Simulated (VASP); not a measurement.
# TaMn: a series over U

Aim: follow the moments and the gap of TaMn as U grows. The cell is invented: it takes the structure of a Materials Project entry for VCr (space group 65 there), with all of its atoms replaced by other elements, volume scaled by an estimate. It may not be a known or stable phase.

Program: VASP 6.6.1. Level of theory: PBE, spin-polarised from a ferromagnetic start (one magnetic atom a cell); plane waves and PAW (Ta, Mn), in the first sound run; inputs show where later runs differ. Results are calculated unless marked as measured.

## (1) Starting point

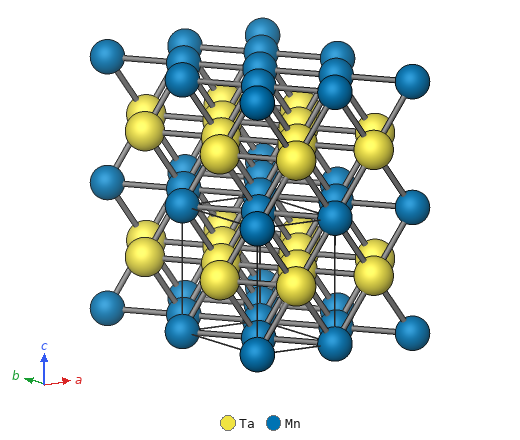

The starting structure, seen from a free direction (tantalum yellow, manganese blue). 2×2×2 cells are drawn. This picture shows the conventional cell, with its axes. Some periodic images of atoms are drawn too.

## (2) Relax in the ferromagnetic state

All later runs share one geometry, relaxed here from a start with parallel moments.

INCAR

```
SYSTEM = TaMn
PREC = Accurate
ENCUT = 350
EDIFF = 1E-05
NELM = 120
ISMEAR = 1
SIGMA = 0.1
LREAL = .FALSE.
ALGO = Normal
GGA = PE
NBANDS = 13
ISPIN = 2
MAGMOM = 0 4
LMAXMIX = 4
LORBIT = 11
LWAVE = .FALSE.
LCHARG = .FALSE.
IBRION = 2
NSW = 40
ISIF = 3
EDIFFG = -0.02
POTIM = 0.4
```

POSCAR

```
TaMn
1.0
    1.5276110000     -2.2106570000      0.0000000000
    1.5276110000      2.2106570000      0.0000000000
    0.0000000000      0.0000000000      4.2121010000
Ta Mn
1 1
Direct
    0.5000000000      0.5000000000      0.5000000000
    0.0000000000      0.0000000000      0.0000000000
```

KPOINTS

```
Automatic mesh
0
Gamma
9 9 5
0 0 0
```

PAW data sets: Ta and Mn (PBE family, release 64).

Run with:

```console
$ mpirun -np 1 vasp_std
```

Output:

```text
[banner, memory and clock lines left out]
running    1 mpi-ranks, on    1 nodes
 distrk:  each k-point on    1 cores,    1 groups
 distr:  one band on    1 cores,    1 groups

 POSCAR found type information on POSCAR TaMn
 POSCAR found :  2 types and       2 ions
 LDA part: xc-table for (Slater+PW92), standard interpolation
 POSCAR, INCAR and KPOINTS ok, starting setup
 FFT: planning ... GRIDC
 FFT: planning ... GRID_SOFT
 FFT: planning ... GRID
 WAVECAR not read
 entering main loop
       N       E                     dE             d eps       ncg     rms          rms(c)
DAV:   1     0.286510400235E+02    0.28651E+02   -0.42436E+03  4140   0.701E+02
DAV:   2    -0.199364859427E+02   -0.48588E+02   -0.42704E+02  4100   0.153E+02
DAV:   3    -0.225624033295E+02   -0.26259E+01   -0.24297E+01  5256   0.392E+01
DAV:   4    -0.226219821794E+02   -0.59579E-01   -0.59480E-01  4511   0.555E+00
DAV:   5    -0.226234311386E+02   -0.14490E-02   -0.14489E-02  5644   0.873E-01    0.246E+01
DAV:   6    -0.354287269076E+02   -0.12805E+02   -0.11971E+02  5224   0.130E+02    0.404E+01
DAV:   7    -0.209312799686E+02    0.14497E+02   -0.87137E+01  5445   0.101E+02    0.109E+01
DAV:   8    -0.207551082747E+02    0.17617E+00   -0.11353E+00  5265   0.115E+01    0.545E+00
DAV:   9    -0.206865394067E+02    0.68569E-01   -0.18787E-01  5487   0.558E+00    0.285E+00
DAV:  10    -0.206743238908E+02    0.12216E-01   -0.14973E-02  5426   0.972E-01    0.131E+00
DAV:  11    -0.206731074515E+02    0.12164E-02   -0.29602E-03  5430   0.429E-01    0.476E-01
DAV:  12    -0.206731886281E+02   -0.81177E-04   -0.12423E-03  5425   0.375E-01    0.218E-01
DAV:  13    -0.206732866207E+02   -0.97993E-04   -0.57495E-04  6171   0.258E-01    0.869E-02
DAV:  14    -0.206733030550E+02   -0.16434E-04   -0.59984E-05  2492   0.791E-02    0.528E-02
DAV:  15    -0.206733292594E+02   -0.26204E-04   -0.20830E-04  5243   0.120E-01    0.265E-02
DAV:  16    -0.206733320157E+02   -0.27563E-05   -0.28338E-05  2623   0.417E-02
   1 F= -.20673332E+02 E0= -.20673706E+02  d E =-.206733E+02  mag=     0.1902
 curvature:   0.00 expect dE= 0.000E+00 dE for cont linesearch  0.000E+00
 trial: gam= 0.00000 g(F)=  0.000E+00 g(S)=  0.926E-01 ort = 0.000E+00 (trialstep = 0.100E+01)
 search vector abs. value=  0.926E-01
 bond charge predicted
       N       E                     dE             d eps       ncg     rms          rms(c)
DAV:   1    -0.210968653783E+02   -0.42354E+00   -0.72485E+00  4704   0.334E+01    0.697E+00
DAV:   2    -0.256851323908E+02   -0.45883E+01   -0.37604E+01  6030   0.765E+01    0.193E+01
DAV:   3    -0.207349241979E+02    0.49502E+01   -0.14869E+01  5381   0.450E+01    0.183E+00
DAV:   4    -0.207201731860E+02    0.14751E-01   -0.30739E-01  5639   0.468E+00    0.725E-01
DAV:   5    -0.207161224115E+02    0.40508E-02   -0.19036E-02  6005   0.120E+00    0.279E-01
DAV:   6    -0.207160051799E+02    0.11723E-03   -0.66533E-04  4971   0.257E-01    0.139E-01
DAV:   7    -0.207159946502E+02    0.10530E-04   -0.36881E-04  5419   0.205E-01    0.812E-02
DAV:   8    -0.207160956165E+02   -0.10097E-03   -0.40990E-04  5728   0.199E-01    0.641E-02
DAV:   9    -0.207162435355E+02   -0.14792E-03   -0.83788E-04  6110   0.267E-01    0.709E-02
DAV:  10    -0.207163435158E+02   -0.99980E-04   -0.43906E-04  6076   0.194E-01    0.739E-02
DAV:  11    -0.207163482223E+02   -0.47064E-05   -0.45000E-06  2065   0.180E-02
   2 F= -.20716348E+02 E0= -.20716225E+02  d E =-.430162E-01  mag=     0.2768
[... from here on, the cycles between the ionic steps are left out ...]
   3 F= -.20719208E+02 E0= -.20719655E+02  d E =-.458758E-01  mag=     0.4899
   4 F= -.20738448E+02 E0= -.20738669E+02  d E =-.192400E-01  mag=     0.4475
   5 F= -.20740251E+02 E0= -.20740498E+02  d E =-.210428E-01  mag=     0.4642
   6 F= -.20740227E+02 E0= -.20740478E+02  d E =-.210191E-01  mag=     0.4671
   7 F= -.20740365E+02 E0= -.20740634E+02  d E =-.138169E-03  mag=     0.4724
   8 F= -.20740291E+02 E0= -.20740588E+02  d E =-.643144E-04  mag=     0.4878
   9 F= -.20740420E+02 E0= -.20740725E+02  d E =-.193179E-03  mag=     0.4838
  10 F= -.20740416E+02 E0= -.20740712E+02  d E =-.188902E-03  mag=     0.4802
 curvature:  -1.47 expect dE=-0.216E-03 dE for cont linesearch -0.145E-05
 trial: gam= 0.75546 g(F)=  0.422E-61 g(S)=  0.147E-03 ort = 0.135E-04 (trialstep = 0.752E+00)
 search vector abs. value=  0.272E-03
 bond charge predicted
       N       E                     dE             d eps       ncg     rms          rms(c)
DAV:   1    -0.207407004895E+02   -0.28439E-03   -0.91646E-03  4513   0.132E+00    0.197E-01
DAV:   2    -0.207433871088E+02   -0.26866E-02   -0.21385E-02  5640   0.180E+00    0.585E-01
DAV:   3    -0.207404296697E+02    0.29574E-02   -0.14899E-02  5759   0.144E+00    0.449E-02
DAV:   4    -0.207404265172E+02    0.31525E-05   -0.89048E-05  4440   0.920E-02
  11 F= -.20740427E+02 E0= -.20740716E+02  d E =-.107475E-04  mag=     0.4796
 trial-energy change:   -0.000011  1 .order   -0.000034   -0.000118    0.000049
 step:   0.5303(harm=  0.5303)  dis= 0.00000  next Energy=   -20.740457 (dE=-0.417E-04)
 reached required accuracy - stopping structural energy minimisation
```

It took 3 min on 1 MPI rank of AMD EPYC 7R43, shared host; peak memory 0.12 GiB.

Lines that name or quote the potential files are left out of all logs, and their timing lines are given in words.

OUTCAR, selected parts (step 2):

```text
ion  position               nearest neighbor table
   1  0.500  0.500  0.500-   2 2.60   2 2.60   2 2.60   2 2.60   2 3.05   2 3.05   2 3.05   2 3.05

  LATTYP: Found a base centered orthorhombic cell.
 ALAT       =     3.0552220000
 B/A-ratio  =     1.4471334653
 C/A-ratio  =     1.3786562810

 Subroutine GETGRP returns: Found  8 space group operations
 (whereof  8 operations were pure point group operations)

The static configuration has the point symmetry D_2h.

 Found     75 irreducible k-points:

   k-points           NKPTS =     75   k-points in BZ     NKDIM =     75   number of bands    NBANDS=     13

   dimension x,y,z NGX =    16 NGY =   16 NGZ =   28
   dimension x,y,z NGXF=    32 NGYF=   32 NGZF=   56

   ENCUT  =  350.0 eV  25.72 Ry    5.07 a.u.   4.10  4.10  6.43*2*pi/ulx,y,z

   NELECT =      12.0000    total number of electrons

 k-points in reciprocal lattice and weights: Automatic mesh
   0.00000000  0.00000000  0.00000000       0.002
   0.11111111  0.00000000  0.00000000       0.010
   0.22222222 -0.00000000  0.00000000       0.010
   0.33333333  0.00000000  0.00000000       0.010
   0.44444444 -0.00000000  0.00000000       0.010
   0.11111111  0.11111111  0.00000000       0.005
   0.22222222  0.11111111  0.00000000       0.010
   0.33333333  0.11111111  0.00000000       0.010
   0.44444444  0.11111111  0.00000000       0.010
[...]
0.44444444  0.44444444  0.40000000       0.010
  -0.44444444  0.44444444  0.40000000       0.010

 average (electrostatic) potential at core
       1 -34.6566       2 -43.3448

 E-fermi :   6.2913

 spin component 1
 k-point     1 :       0.0000    0.0000    0.0000
  band No.  band energies     occupation
    ...
      2       1.8046      1.00000
      3       3.9454      1.00000
      4       4.6484      1.00000
      5       5.2437      1.00000
      6       6.1523      1.03212
      7       6.5402     -0.00121
      8       7.1189     -0.00000
      9       9.0274      0.00000
     10      10.0732      0.00000
     11      10.9900      0.00000
    ...

 k-point     2 :       0.1111    0.0000    0.0000
  band No.  band energies     occupation
    ...
      2       2.1042      1.00000
      3       3.9820      1.00000
      4       4.6609      1.00000
      5       5.2572      1.00000
      6       5.9899      1.00009
      7       6.5315     -0.00178
      8       7.2066     -0.00000
      9       8.1339     -0.00000
     10       9.9919      0.00000
     11      11.0168      0.00000
    ...

 k-point     3 :       0.2222   -0.0000    0.0000
  band No.  band energies     occupation
    ...
      2       2.8853      1.00000
      3       3.9728      1.00000
      4       4.6680      1.00000
      5       5.1464      1.00000
      6       5.5717      1.00000
      7       6.3960     -0.02930
      8       6.8977     -0.00000
      9       7.8339     -0.00000
     10      10.1829      0.00000
     11      10.6763      0.00000
    ...

 k-point     4 :       0.3333    0.0000    0.0000
  band No.  band energies     occupation
    ...
      3       4.0438      1.00000
      4       4.6027      1.00000
      5       4.9095      1.00000
      6       5.0154      1.00000
      7       6.1794      1.03349
      8       6.4099     -0.03522
      9       8.6190      0.00000
     10      10.2702      0.00000
     11      10.9944      0.00000
     12      14.9668      0.00000
    ...

 k-point     5 :       0.4444   -0.0000    0.0000
  band No.  band energies     occupation
    ...
      3       4.4704      1.00000
      4       4.6294      1.00000
      5       4.6680      1.00000
      6       4.8459      1.00000
      7       5.9737      1.00003
      8       6.3710      0.01081
      9       8.8692      0.00000
     10      10.0101      0.00000
     11      11.4817      0.00000
     12      15.1809      0.00000
    ...

 k-point     6 :       0.1111    0.1111    0.0000
  band No.  band energies     occupation
    ...
      2       2.6618      1.00000
      3       3.8277      1.00000
      4       4.8693      1.00000
      5       5.5428      1.00000
      6       5.9081      1.00000
      7       6.3398      0.13823
      8       7.1556     -0.00000
      9       7.1722     -0.00000
     10      10.1919      0.00000
     11      10.6458      0.00000
    ...

  Total        0.0280248      0.0289620      0.0288893     -0.0000000      0.0000000      0.0000000
  in kB        1.5438147      1.5954436      1.5914349     -0.0000000      0.0000000      0.0000000
  external PRESSURE =       1.5768977 kB  Pullay stress =       0.0000000 kB

  energy-cutoff  :      350.00
  volume of cell :       29.08
      direct lattice vectors                 reciprocal lattice vectors
     1.580399817 -2.297120396  0.000000000     0.316375638 -0.217663820  0.000000000
     1.580399817  2.297120396  0.000000000     0.316375638  0.217663820  0.000000000
     0.000000000  0.000000000  4.005690871     0.000000000  0.000000000  0.249644826

 POSITION                                       TOTAL-FORCE (eV/Angst)
 -----------------------------------------------------------------------------------
      1.58040      0.00000      2.00285         0.000000      0.000000      0.000000
      3.16080      0.00000      0.00000         0.000000      0.000000      0.000000
 -----------------------------------------------------------------------------------
    total drift:                                0.000000     -0.000000     -0.000000

  FREE ENERGIE OF THE ION-ELECTRON SYSTEM (eV)
  ---------------------------------------------------
  free  energy   TOTEN  =       -20.7404265172 eV

  energy  without entropy=      -20.7412946892  energy(sigma->0) =      -20.74071591

 reached required accuracy - stopping structural energy minimisation

 total charge
# of ion       s       p       d       tot
------------------------------------------
    1        0.770   0.804   3.474   5.048
    2        0.376   0.382   5.116   5.873
--------------------------------------------------
tot          1.146   1.186   8.590  10.921

 magnetization (x)
# of ion       s       p       d       tot
------------------------------------------
    1       -0.014  -0.039  -0.215  -0.268
    2        0.002  -0.007   0.726   0.721
--------------------------------------------------
tot         -0.012  -0.046   0.511   0.453

[... 6 further parts left out ...]
```

CONTCAR:

```
TaMn
   1.00000000000000
     1.5803998168884537   -2.2971203962684181    0.0000000000000000
     1.5803998168884537    2.2971203962684181    0.0000000000000000
     0.0000000000000000    0.0000000000000000    4.0056908714343464
  Ta              Mn
     1     1
Direct
     0.5000000000000000    0.5000000000000000    0.5000000000000000
     1.0000000000000000    1.0000000000000000    0.0000000000000000
```

The magnetic state follows from one typed start and may not be the lowest. The k-mesh is coarse for a metal. LASPH is off, so gradient terms of the non-spherical density inside the spheres are left out; for open d or f shells this can shift gaps and moments. The data sets Ta and Mn keep the semicore shell frozen, which is cheaper and a little less accurate. The run keeps the 8 symmetry operations of its start, so it cannot find a distortion of lower symmetry.

Step by step:

```
step  energy less that of the first step (eV)  largest force (eV/Å)  pressure (GPa)  volume (Å³)
   1                                   0.0000                0.0000            3.79        28.45
   2                                  -0.0430                0.0000           -3.57        29.55
   3                                  -0.0459                0.0000           -4.26        29.68
   4                                  -0.0651                0.0000            1.52        28.92
   5                                  -0.0669                0.0000            0.22        29.09
   6                                  -0.0669                0.0000            0.07        29.10
   7                                  -0.0670                0.0000            0.16        29.12
   8                                  -0.0670                0.0000           -0.30        29.18
   9                                  -0.0671                0.0000           -0.44        29.15
  10                                  -0.0671                0.0000           -0.26        29.13
  11                                  -0.0671                0.0000            0.16        29.08
```

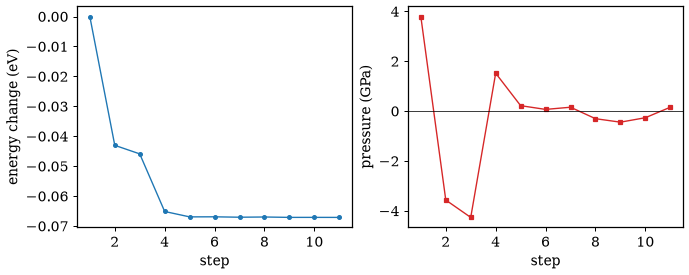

Energy and pressure along the relaxation.

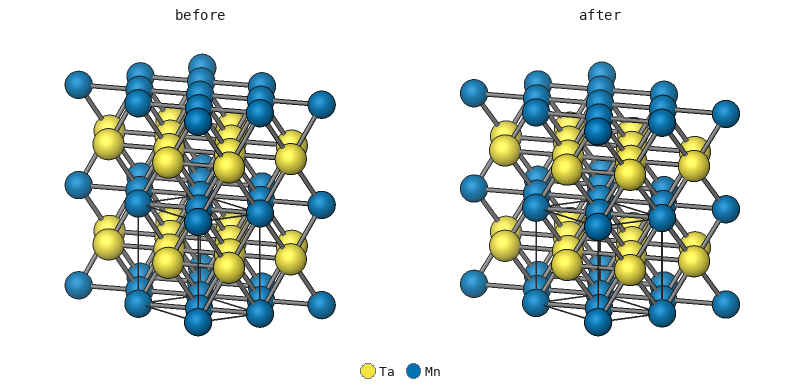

Before and after, at one scale.

```
conventional cell, symmetrised  before  after  change
                         a (Å)   3.055  3.161  +3.5 %
                         b (Å)   4.421  4.594  +3.9 %
                         c (Å)   4.212  4.006  -4.9 %
              volume (Å³/atom)   14.22  14.54  +2.2 %
```

Final coordinates:

```xyz
2
Lattice="1.5804 -2.2971 0.0000 1.5804 2.2971 0.0000 0.0000 0.0000 4.0057" Properties=species:S:1:pos:R:3 pbc="T T T"
Ta    1.5804    0.0000    2.0028
Mn    0.0000    0.0000    0.0000
```

Numbers from this step:

- electronic cycles: 82
- electrons: 12
- free energy (TOTEN): -20.74 eV
- energy at zero smearing: -20.74 eV
- Fermi energy: 6.291 eV
- moment of the cell, from the last line of the log: 0.48 μB
- metallic: yes

Spin moment in the PAW sphere by atom:

```
atom  spin moment in the PAW sphere (μB)
 Ta1                              -0.268
 Mn2                               0.721
```

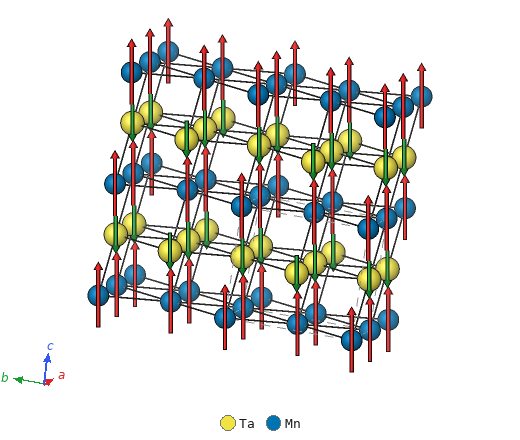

Spin moment in the PAW sphere as arrows, the longest 0.721 μB. Up and down stand for the sign. Arrows give size and sign along the axis of quantisation, drawn up and down the page. Each arrow also spans its atom, so small moments look longer than they are. The two directions have two colours. 2×2×2 conventional cells are drawn. Some periodic images of atoms are drawn too.

The run ended after 11 ionic steps, 0.067 eV below its first step, once forces and stress met EDIFFG = -0.02.

(Continued in part 2 of 4.)

[Lines on the potential files, build, host, timing and source positions are cut from VASP's logs without a mark.]

[Logs are printed without paths, hosts, clocks, repeated set-up lines and the standing remarks that a program may print on its own settings, such as how far it seeks lower states.]

[Hosts, paths, dates, database ids (printed as entryN), source tags and the programs' standing remarks are cut or masked in the printed files.]

[Runs that stopped without an error message from VASP are left out.]

[In band tables of VASP the shares of atoms and orbitals are scaled to a sum of 1 inside the atoms' spheres.]
